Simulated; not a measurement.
# Electron–phonon scattering in HfTe2 (P-3m1), part 2 of 5

Question: is the lattice of HfTe2 (P-3m1) stable, and if so, what are its coupling constant and resistivity?

DFT PBEsol, scalar-relativistic, plane waves, PAW; PAW set soft_1.

So far. Step 2 (Relaxation): The largest force is now 5.3e-4 eV/Å and the largest stress component 0.011 GPa.

## Step 3: Relaxation

The cell moved far, so the relaxation is started again from the new cell to confirm it.

input.yaml reads:

```yaml
crystal:
  lattice:
    - [3.8803279044, 0.0, 0.0]
    - [-1.9401639522, 3.3604625402, 0.0]
    - [0.0, 0.0, 6.5888887882]
  atoms:
    - { symbol: Hf, position: [0.0, 0.0, 0.0] }
    - { symbol: Te, position: [0.3333333333, 0.6666666667, 0.2699963708] }
    - { symbol: Te, position: [0.6666666667, 0.3333333333, 0.7300036292] }
kpoints:
  mp_grid: { grid: [9, 9, 6] }
hamiltonian:
  xc: pbesol
  pseudopotentials: { kind: paw, paw: { folder: soft_1 }, xc_functional: pbe }
scf:
  occupations: { method: gaussian, width: 0.1 }
output:
  forces: true
  stress: true
  eigenvalues: true
  write_density: true
  write_potential: true
  elf: true
  volumetric_format: npy
relax:
  adjacent_minimum: "off"
  f_tol: 0.005
  max_steps: 80
  cell: { stress_tol: 0.05 }
```

On the command line:

```
$ dft run input.yaml --threads 4 --pin off --max-ram 12288MiB --backend cpu --events-out ev --progress --plain --runs-dir out
```

Numbers of over 12 decimals in the logs are rounded to 6 here.

What it wrote:

```text
[the first part of the log is left out]
  E_paw        = -16765.347191  (= ΣΔE_a)
  E_vpaw       = -857.259713  (= ΣTr[D̂ρ^β])
  E_aug_tail   = 0.000270  (compensation charges beyond the density's cutoff)
  E_ewald      = -7177.950024
  E_core_change = 2.000679  (= ΣΔE_core)
  E_smearing   = -0.005733  (= −TS)
  E_closure    = -0.000000  (closes the sum)
  Σ components = -29404.442482   (vs F -29404.442482, Δ=0.00e0)
--- Forces (eV/Å), atoms counted from 1 ---
  atom   1  Hf    -0.00000000     0.00000000     0.00000000
  atom   2  Te    -0.00000000    -0.00000000     0.00206259
  atom   3  Te    -0.00000000     0.00000000    -0.00206259
  max |Σ_I F_I| component: 9.25e-18 eV/Å
--- Stress (GPa, compression-positive) ---
       -0.005487      -0.000000       0.000000
       -0.000000      -0.005487      -0.000000
        0.000000      -0.000000      -0.005346
  P = ⅓ Tr σ = -0.0054 GPa (-0.054 kbar)
--- Band table (eV; the first three rows and the last of 62) ---
[...]
--- Relaxed structure (2 steps of the walk, 2 accepted, 1 SCFs on fresh bases) ---
[...]
cell:  # Å, volume = 86.1297 Å³
    - [3.878300, 0.0, 0]
    - [-1.939150, 3.358707, 0]
    - [0, 0, 6.612099]
  atoms:
    - { symbol: Hf, position: [0, 0, 0] }
    - { symbol: Te, position: [0.333333, 0.666667, 0.269365] }
    - { symbol: Te, position: [0.666667, 0.333333, 0.730635] }
```

It took 8.5 s on 4 threads of Arm Neoverse V2, shared host; peak memory 0.5 GiB.

The steps of the relaxation:

| step | energy less that of the first step (eV) | largest force component (eV/Å) | pressure (GPa) | volume (Å³) |
| --- | --- | --- | --- | --- |
| 1 | 0.0000 | 0.0027 | 0.04 | 85.92 |
| 2 | -0.0001 | 0.0021 | -0.01 | 86.13 |
| 3 | -0.0001 | 0.0021 | -0.01 | 86.13 |

The log counts 1 steps on a newly chosen plane-wave basis, not all of them marked here; energy and pressure can jump at such steps.

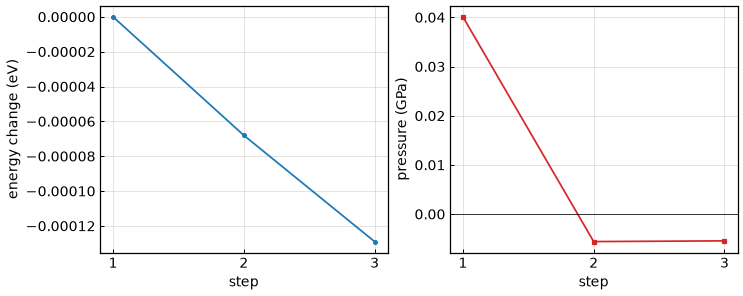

Energy and pressure along the relaxation.

| conventional cell, symmetrised | before | after | change |
| --- | --- | --- | --- |
| a (Å) | 3.880 | 3.878 | -0.1 % |
| b (Å) | 3.880 | 3.878 | -0.1 % |
| c (Å) | 6.589 | 6.612 | +0.4 % |
| volume (Å³/atom) | 28.64 | 28.71 | +0.2 % |

Final coordinates:

```cif
data_structure
_symmetry_space_group_name_H-M 'P 1'
_symmetry_Int_Tables_number 1
_cell_length_a 3.8783
_cell_length_b 3.8783
_cell_length_c 6.6121
_cell_angle_alpha 90.000
_cell_angle_beta 90.000
_cell_angle_gamma 120.000
_cell_volume 86.13
loop_
_atom_site_label
_atom_site_type_symbol
_atom_site_fract_x
_atom_site_fract_y
_atom_site_fract_z
_atom_site_occupancy
Hf1 Hf 0.00000 0.00000 0.00000 1
Te2 Te 0.33333 0.66667 0.26936 1
Te3 Te 0.66667 0.33333 0.73064 1
```

This step gave:

```
pressure        : -0.005440 GPa
volume per atom : 28.71 Å³/atom
```

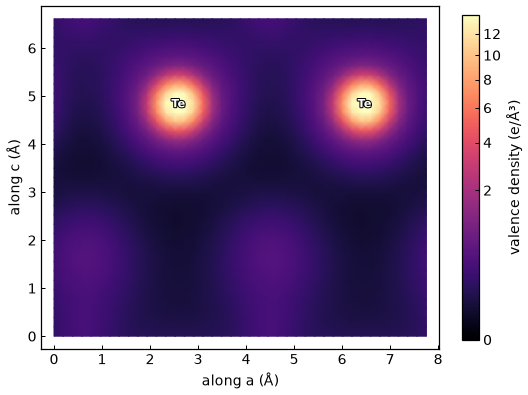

Valence density in the ac plane at fractional y = 0.333, with atoms of Te within 0.2 Å of it. It is the smooth field of the valence electrons, not physical close to the nuclei. The colour scale is stretched toward low values.

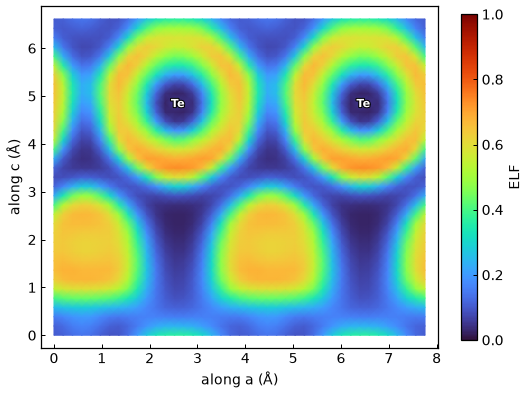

ELF in the ac plane at fractional y = 0.333, with atoms of Te within 0.2 Å of it. It is the smooth field of the valence electrons, not physical close to the nuclei.

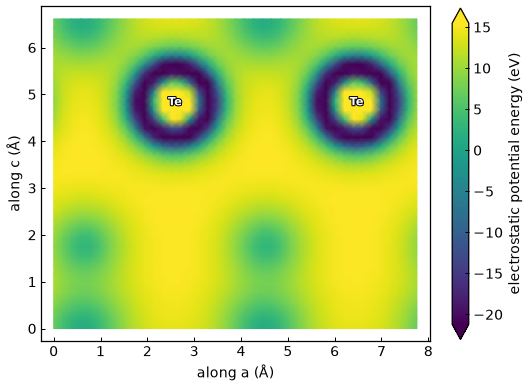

Electrostatic potential energy in the ac plane at fractional y = 0.333, with atoms of Te within 0.2 Å of it. With pseudopotentials it is smooth inside the atoms' cores, unlike the true potential.

The largest force is now 0.0021 eV/Å and the largest stress component 0.0055 GPa.

## Step 4: Tight relaxation

Phonons are second derivatives about the minimum, so the remaining forces must be small: the thresholds are tightened.

input.yaml, the sections that differ from step 3:

```yaml
crystal:
  lattice:
    - [3.878300291, 0.0, 0.0]
    - [-1.9391501455, 3.3587065755, 0.0]
    - [0.0, 0.0, 6.612099038]
  atoms:
    - { symbol: Hf, position: [0.0, 0.0, 0.0] }
    - { symbol: Te, position: [0.3333333333, 0.6666666667, 0.2693646659] }
    - { symbol: Te, position: [0.6666666667, 0.3333333333, 0.7306353341] }
kpoints:
  mp_grid: { grid: [9, 9, 4] }
scf:
  occupations: { method: methfessel_paxton, width: 0.2 }
relax:
  adjacent_minimum: "off"
  f_tol: 0.001
  max_steps: 60
  cell: { stress_tol: 0.01 }
# hamiltonian, output: as in step 3
```

What it wrote:

```text
[the first part of the log is left out]
  E_paw        = -16765.336061  (= ΣΔE_a)
  E_vpaw       = -857.238236  (= ΣTr[D̂ρ^β])
  E_aug_tail   = 0.000272  (compensation charges beyond the density's cutoff)
  E_ewald      = -7198.420071
  E_core_change = 2.000679  (= ΣΔE_core)
  E_smearing   = -0.002196  (= −TS)
  E_closure    = -0.000000  (closes the sum)
  Σ components = -29404.441283   (vs F -29404.441283, Δ=0.00e0)
--- Forces (eV/Å), atoms counted from 1 ---
  atom   1  Hf     0.00000000    -0.00000000     0.00000000
  atom   2  Te     0.00000000    -0.00000000     0.00003020
  atom   3  Te     0.00000000     0.00000000    -0.00003020
  max |Σ_I F_I| component: 2.10e-30 eV/Å
--- Stress (GPa, compression-positive) ---
        0.003912       0.000000       0.000000
        0.000000       0.003912      -0.000000
        0.000000       0.000000       0.002256
  P = ⅓ Tr σ = 0.0034 GPa (0.034 kbar)
--- Band table (eV; the first three rows and the last of 43) ---
[...]
--- Relaxed structure (4 steps of the walk, 3 accepted, 1 SCFs on fresh bases) ---
[...]
cell:  # Å, volume = 85.8768 Å³
    - [3.879880, 0.0, -1.4383449894719608e-18]
    - [-1.939940, 3.360074, 7.19172494735982e-19]
    - [-2.452228761987492e-18, 0, 6.587319]
  atoms:
    - { symbol: Hf, position: [0, 0, 0.0] }
    - { symbol: Te, position: [0.333333, 0.666667, 0.270093] }
    - { symbol: Te, position: [0.666667, 0.333333, 0.729907] }
```

Run time: 9.7 s. Hardware: 4 threads; peak memory 0.49 GiB.

The steps of the relaxation:

| step | energy less that of the first step (eV) | largest force component (eV/Å) | pressure (GPa) | volume (Å³) |
| --- | --- | --- | --- | --- |
| 1 | 0.0000 | 0.0003 | -0.05 | 86.13 |
| 2 | -0.0002 | 0.0107 | -0.02 | 85.81 |
| 3 | -0.0002 | 0.0210 | 0.07 | 85.91 |
| 4 | -0.0002 | 0.0000 | 0.00 | 85.88 |
| 5 | -0.0002 | 0.0000 | 0.00 | 85.88 |

The log counts 1 steps on a newly chosen plane-wave basis, not all of them marked here; energy and pressure can jump at such steps. Relaxation step 3 was tried and not accepted.

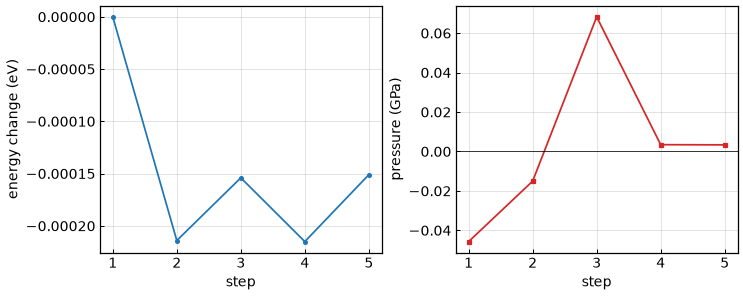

Energy and pressure along the relaxation.

| conventional cell, symmetrised | before | after | change |
| --- | --- | --- | --- |
| a (Å) | 3.878 | 3.880 | +0.0 % |
| b (Å) | 3.878 | 3.880 | +0.0 % |
| c (Å) | 6.612 | 6.587 | -0.4 % |
| volume (Å³/atom) | 28.71 | 28.63 | -0.3 % |

Final coordinates:

```xyz
3
Lattice="3.8799 0.0000 0.0000 -1.9399 3.3601 0.0000 0.0000 0.0000 6.5873" Properties=species:S:1:pos:R:3 pbc="T T T"
Hf    0.0000    0.0000    0.0000
Te    0.0000    2.2400    1.7792
Te    1.9399    1.1200    4.8081
```

This step gave:

```
pressure        : 0.003360 GPa
volume per atom : 28.63 Å³/atom
```

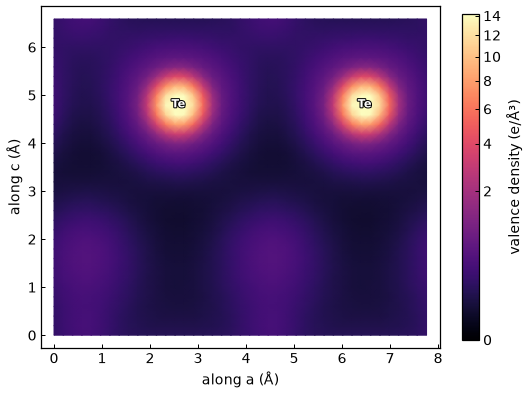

Valence density in the ac plane at fractional y = 0.333, with atoms of Te within 0.2 Å of it. It is the smooth field of the valence electrons, not physical close to the nuclei. The colour scale is stretched toward low values.

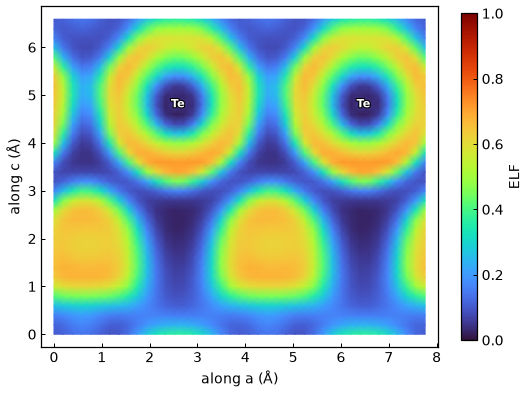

ELF in the ac plane at fractional y = 0.333, with atoms of Te within 0.2 Å of it. It is the smooth field of the valence electrons, not physical close to the nuclei.

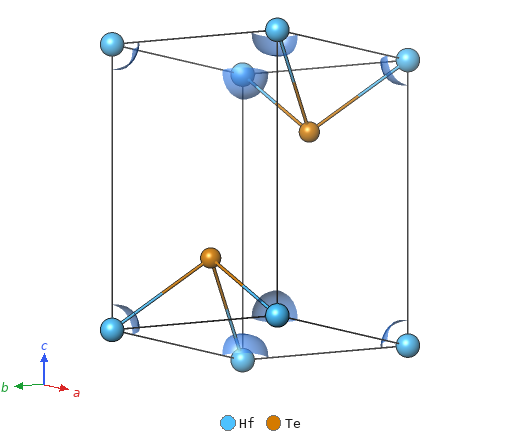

Surface of ELF = 0.77. Bonds to atoms that aren't drawn are left out.

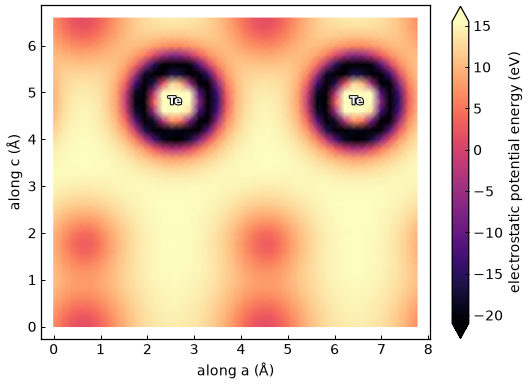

Electrostatic potential energy in the ac plane at fractional y = 0.333, with atoms of Te within 0.2 Å of it. With pseudopotentials it is smooth inside the atoms' cores, unlike the true potential.

The largest force is now 3.0e-5 eV/Å and the largest stress component 0.0039 GPa, small enough for phonons.

## Step 5: Phonons: q 2×2×1, k 6×6×3

Couplings are defined for a stable lattice alone, so phonons come first.

input.yaml reads:

```yaml
crystal:
  lattice:
    - [3.8798795034, 0.0, 0.0]
    - [-1.9399397517, 3.3600742136, 0.0]
    - [0.0, 0.0, 6.5873189319]
  atoms:
    - { symbol: Hf, position: [0.0, 0.0, 0.0] }
    - { symbol: Te, position: [0.3333333333, 0.6666666667, 0.2700934752] }
    - { symbol: Te, position: [0.6666666667, 0.3333333333, 0.7299065248] }
kpoints:
  mp_grid: { grid: [6, 6, 3] }
hamiltonian:
  xc: pbesol
  pseudopotentials: { kind: paw, paw: { folder: soft_1 }, xc_functional: pbe }
scf:
  occupations: { method: methfessel_paxton, width: 0.2 }
output:
  eigenvalues: true
phonons:
  method: dfpt
  qmesh: [2, 2, 1]
  temperatures: { t_max: 1000, t_step: 50 }
  qpath:
    path:
      - [[0.0, 0.0, 0.0], [0.5, 0.0, 0.0], [0.33333333, 0.33333333, 0.0], [0.0, 0.0, 0.0], [0.0, 0.0, 0.5], [0.5, 0.0, 0.5], [0.33333333, 0.33333333, 0.5], [0.0, 0.0, 0.5]]
      - [[0.5, 0.0, 0.5], [0.5, 0.0, 0.0]]
      - [[0.33333333, 0.33333333, 0.5], [0.33333333, 0.33333333, 0.0]]
    npoints: 10
```

What it wrote:

```text
[...]
Crystal: 3 atoms, lattice volume = 85.877 Å³
Basis set: ecut = 420 eV, 1691 PW (Γ), exchange–correlation on 54×54×90 points (8 copies of the dense FFT grid, shifted against one another)
Bands: 35, of which v1, the nominal top of the filled ones, is band 29 counted from 1 (28 counted from 0)
Symmetry: 12 space group operations
k-points: 17 of 108
[...]
SCF iter   1: F=—  HF=-29409.501163 eV  |F-HF|=—  |Δ(HF+E_count)|=         —  Δρ=9.97e-2  dr2=3.91e1  ethr=3.10e-3  ⟨swp⟩=6.2  Hψ=2328  notcnv=0
[...]
SCF iter  12: F=-29404.415521 eV  HF=-29404.415521 eV  |F-HF|=1.82e-11  |Δ(HF+E_count)|=  7.28e-12  S|Δr|=    0.00e0  Δρ=1.34e-8  dr2=1.56e-13  ethr=1.00e-12  ⟨swp⟩=5.6  Hψ=2586  notcnv=0
SCF 1 converged in 12 iterations: F = -29404.415521 eV  dr2 = 1.56e-13
[...]
phonons: the bands overlap, so this run is a metal and interpolates without the dipole-dipole term. If the crystal is really an insulator or semiconductor, its LO-TO splitting is missing
NSCF: frozen V_eff on 17 k-points
WARN: eigensolver did not converge (k=2): 1 band(s) unlocked after 20 sweeps at ethr=1.20e-12 eV (storage-precision floor; scheduled 1.00e-12 eV) (lowest unlocked band 34, counted from 0; max residual 1.30e-5 eV among the unlocked bands, 1.30e-5 eV over every band; other slots of this pass that fall short are told together in one closing line; warning suppressed until the next SCF loop or pass starts)
[...]
DFPT response loops at q = (0, 0, 0) (fractional): preconditioner auto → Kerker (q_TF=auto, 2.556 Å⁻¹) (partly filled bands, converged f_vac=0.026); β = 1.00, the filter's whole step (`scf.mixing.beta` (0.50) is not read by the response loops under this deck's `scf.mixing.preconditioner`; to damp them name `kerker` or `kerker_dos`, under which they read `scf.mixing.beta`, and type it under 1.00, their step now; both keys bind the ground state too); Broyden in place of MSR1
[...]
SCF converged after 12 iterations
Stability not checked: this state was not tested for a lower state beside it, because cold or Methfessel-Paxton smearing, or corrected tetrahedra, fill the levels in a way that the test cannot read (fill_not_monotonic; see scf.lower_state_search)
Free energy (F): -29404.415521 eV
[...]
Internal energy: -29404.412376 eV  (E = F + TS)
E sigma→0 (E₀):  -29404.414735 eV
Entropy (-TS):   -0.003144 eV (-1.048 meV/atom)
Fermi energy:    11.450986 eV
[...]
--- Band table (eV; the first three rows and the last of 17) ---
  k-point 0: bands = [... 25 lower, 9.4650, 11.8063, 12.1207, 12.1207, 12.1943, 12.5143, 12.5143, 15.3772, ... 2 higher]
  k-point 1: bands = [... 25 lower, 9.5355, 9.6033, 11.8585, 11.8585, 12.4897, 12.4897, 12.9098, 15.8838, ... 2 higher]
  k-point 2: bands = [... 25 lower, 9.5381, 9.9071, 11.0953, 11.3604, 12.0828, 13.0660, 13.3393, 15.2999, ... 2 higher]
  k-point 16: bands = [... 25 lower, 7.4300, 8.5856, 9.3834, 9.3834, 13.2225, 13.3996, 13.3996, 15.9579, ... 2 higher]
--- Phonons (Γ-DFPT): 4 representative perturbations + reference (Σ response iterations 14) ---
  ASR residual: 3.904e-5 → 0.000e0 eV/Å²; symmetrization residual: 1.333e-5 eV/Å²
  ASR residual per site (eV/Å²): 3.90e-5 9.05e-6 9.05e-6
  Γ frequencies (cm⁻¹): 0.00 0.00 0.00 102.56 102.56 110.57 110.57 148.84 181.98
--- Phonons (arbitrary-q DFPT): 2 irreducible q on the 2×2×1 mesh ---
  q = [0.0000, 0.0000, 0.0000] (star 1, of the zone-centre solve; hermiticity 2.08e-6, symmetrization 1.27e-12): 0.00 0.00 0.00 102.56 102.56 110.57 110.57 148.84 181.98
  q = [0.0000, -0.5000, 0.0000] (star 3, 6 solved perturbations on 34 of 108 k-point pairs; hermiticity 2.42e-6, symmetrization 2.83e-13): 62.68 68.05 80.70 82.47 107.07 127.87 137.59 145.69 170.26
  sum rule: each row above includes the acoustic sum rule's correction from the zone centre's row sums; it moved no ω² by more than (0.24 cm⁻¹)²
  mesh force constants: q→R imaginary residual 2.36e-17; ASR residual 3.904e-5 → 0.000e0 eV/Å²; symmetrization residual 1.776e-15 eV/Å²
  interpolated dispersion: 93 rows × 9 modes
  density of states and harmonic sums: on the 18×18×10 q-mesh, interpolated from the force constants of a 2×2×1 supercell (no non-analytic term)
  largest difference from the sums on the solved wave vectors: F 1.71e-1 eV, S 2.36e-4 and C_V 6.46e-5 eV/K
  zero-point energy: 0.059492 eV/cell   skipped modes (ω ≤ 0): 3   left out of the sums: 1.03e-4 of the cell's modes: C_V's classical limit lies that fraction below 3 k_B per atom; for a crystal, a wire or a layer, F and S can be off by more, and a phonons.interpolated_qmesh denser along its periods is the remedy for the sampling
```

Run time: 26 s. Hardware: 4 threads; peak memory 0.68 GiB.

Numbers from this step:

```yaml
zero_point_energy: 0.05949 eV/cell
share_of_imaginary_modes_in_the_plain_interpolation_between_solved_wavevectors: 0
highest_frequency_solved_or_plainly_interpolated: 192.8 cm⁻¹
debye_temperature_second_moment: 209 K
```

Solved on the 2×2×1 mesh alone; all other wavevectors are interpolated, and an axis with one point has no dispersion of its own. The phonon branches at the labelled points (cm⁻¹):

| point | branch 1 | branch 2 | branch 3 | branch 4 | branch 5 | branch 6 | branch 7 | branch 8 | branch 9 |
| --- | --- | --- | --- | --- | --- | --- | --- | --- | --- |
| Γ | 0 | 0 | 0 | 103 | 103 | 111 | 111 | 149 | 182 |
| M | 63 | 68 | 81 | 82 | 107 | 128 | 138 | 146 | 170 |
| K | 67 | 76 | 76 | 114 | 116 | 116 | 144 | 150 | 150 |
| Γ | 0 | 0 | 0 | 103 | 103 | 111 | 111 | 149 | 182 |
| A | 51 | 51 | 67 | 71 | 71 | 117 | 123 | 123 | 193 |
| L | 63 | 77 | 80 | 82 | 107 | 120 | 131 | 154 | 170 |
| H | 64 | 73 | 73 | 118 | 118 | 118 | 142 | 149 | 149 |
| A | 51 | 51 | 67 | 71 | 71 | 117 | 123 | 123 | 193 |
| jump to L | 63 | 77 | 80 | 82 | 107 | 120 | 131 | 154 | 170 |
| M | 63 | 68 | 81 | 82 | 107 | 128 | 138 | 146 | 170 |
| jump to H | 64 | 73 | 73 | 118 | 118 | 118 | 142 | 149 | 149 |
| K | 67 | 76 | 76 | 114 | 116 | 116 | 144 | 150 | 150 |

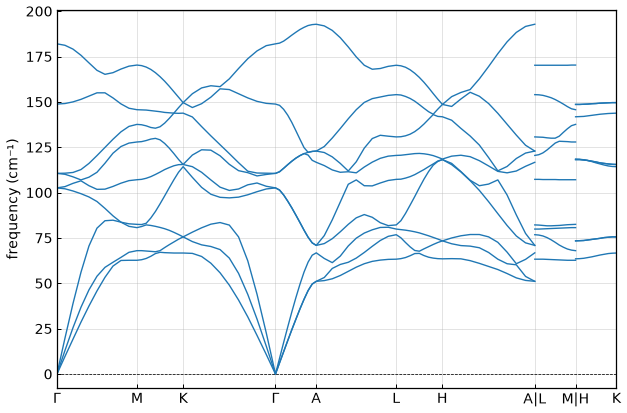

Phonon branches along the path.

Lowest modes at the softest wavevector of the mesh. Modes at q = (0.500, 0.500, 0.000), with each element's share of the kinetic energy:

| mode | frequency (cm⁻¹) | Hf % | Te % |
| --- | --- | --- | --- |
| 1 | 62.7 | 95 | 5 |
| 2 | 68.0 | 60 | 40 |
| 3 | 80.7 | 5 | 95 |
| 4 | 82.5 | 46 | 54 |
| 5 | 107.1 | 0 | 100 |
| 6 | 127.9 | 0 | 100 |

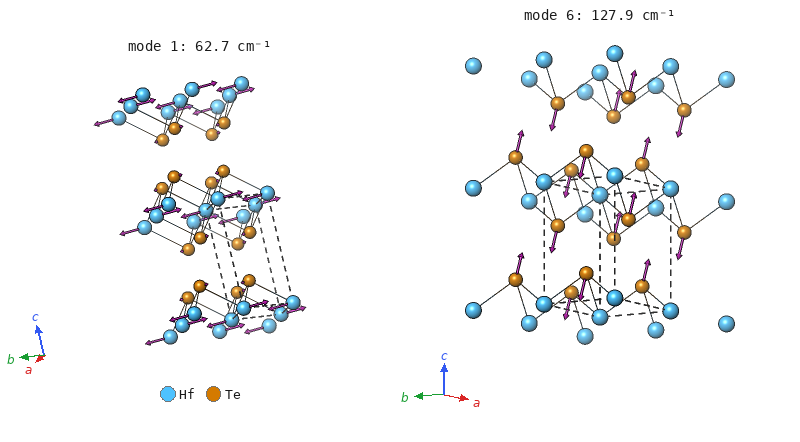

Displacement patterns of modes 1 and 6 at q = (0.500, 0.500, 0.000); arrows are exaggerated. Bonds to atoms that aren't drawn are left out. 2×2×2 cells are drawn. Some periodic images of atoms are drawn too.

Among the solved wavevectors the lowest mode, translations apart, is 62.7 cm⁻¹, so these are real on this k mesh.

(Part 2 of 5 ends here.)

[Logs are printed without paths, hosts, clocks, repeated set-up lines and the standing remarks that a program may print on its own settings, such as how far it seeks lower states.]

[Hosts, paths, dates, database ids (printed as entryN), source tags and the programs' standing remarks are cut or masked in the printed files.]
